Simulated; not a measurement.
# C_Ca in CaO: formation energy and charge states

C on a Ca site (C_Ca) in CaO (Fm3̄m), in a supercell of 54 atoms, by r²SCAN. Formation energies are given with chemical potentials of the pure elements. For Ca that is the Ca-rich limit. Other conditions shift all charge states alike, by an amount that depends on the compounds of C too. Each straight piece belongs to one charge state, whose charge is the slope; dots mark the transition levels.

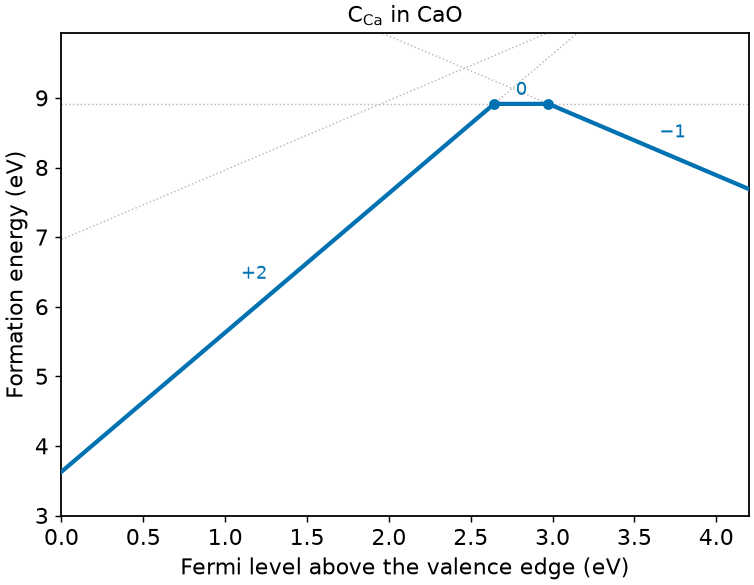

From the valence edge to the conduction edge the lowest charge state goes +2 → 0 → −1. The transition levels are ε(+2/0) = 2.64 eV and ε(0/−1) = 2.97 eV above the valence edge. +1 is never the lowest state: the defect goes from +2 straight to 0, which is called negative-U behaviour.

| charge state | formation energy at the valence edge (eV) | at the conduction edge (eV) |
| --- | --- | --- |
| +2 | 3.63 | 12.03 |
| +1 | 6.97 | 11.16 |
| 0 | 8.92 | 8.92 |
| −1 | 11.89 | 7.69 |

Charge states from +2 to −1 were run. Charged states carry corrections for the periodic images and the potential's zero, of up to 0.40 eV. The gap is 4.20 eV in r²SCAN, as a rule still less than the measured one. C is taken from the pure element. If one of its compounds is more stable under these conditions, the defect costs more, by the same amount in every charge state.

Values given without a source come from calculations.

Measured cost of this study's runs, whether or not they are used above, all on 4 threads of Arm Neoverse V1, shared host:

| run | level | formula | atoms | charge | k-mesh | cutoff | runs | wall time |
| --- | --- | --- | --- | --- | --- | --- | --- | --- |
| relaxation of atoms | r2SCAN, spin-polarised | Ca26CO27 | 54 | -1 | 1×1×1 | 500 eV | 1 | 10 min |
| relaxation of atoms | r2SCAN | Ca26CO27 | 54 | 0 | 1×1×1 | 500 eV | 1 | 3.5 min |
| relaxation of atoms | r2SCAN, spin-polarised | Ca26CO27 | 54 | +1 | 1×1×1 | 500 eV | 1 | 10 min |
| relaxation of atoms | r2SCAN | Ca26CO27 | 54 | +2 | 1×1×1 | 500 eV | 1 | 5.9 min |
| relaxation of atoms | r2SCAN, spin-polarised | Ca26CO27 | 54 | +2 | 1×1×1 | 500 eV | 1 | 13 min |
| SCF and bands | r2SCAN | CaO | 2 | 0 | 3×3×3 | 500 eV | 1 | 1.1 s |
| SCF and fields at the nuclei, from a saved state | r2SCAN, spin-polarised | Ca26CO27 | 54 | -1 | 2×2×2 | 500 eV | 1 | 5.1 min |
| SCF, from a saved state | r2SCAN | Ca26CO27 | 54 | 0 | 2×2×2 | 500 eV | 5 | 1.7 to 1.9 min each |
| SCF and fields at the nuclei, from a saved state | r2SCAN, spin-polarised | Ca26CO27 | 54 | +1 | 2×2×2 | 500 eV | 1 | 4.2 min |
| SCF, from a saved state | r2SCAN | Ca26CO27 | 54 | +2 | 2×2×2 | 500 eV | 1 | 1.8 min |
| SCF and fields at the nuclei, from a saved state | r2SCAN, spin-polarised | Ca26CO27 | 54 | +2 | 2×2×2 | 500 eV | 1 | 4.4 min |
| SCF and bands | r2SCAN | CaO | 2 | 0 | 6×6×6 | 500 eV | 1 | 1.4 s |
| place-levels (post-processing) | r2SCAN | Ca26CO27 | 54 | 0 | – | – | 1 | 0.6 s |

Each time is that of one step. Some steps read the files of earlier runs, which need not all be listed here.
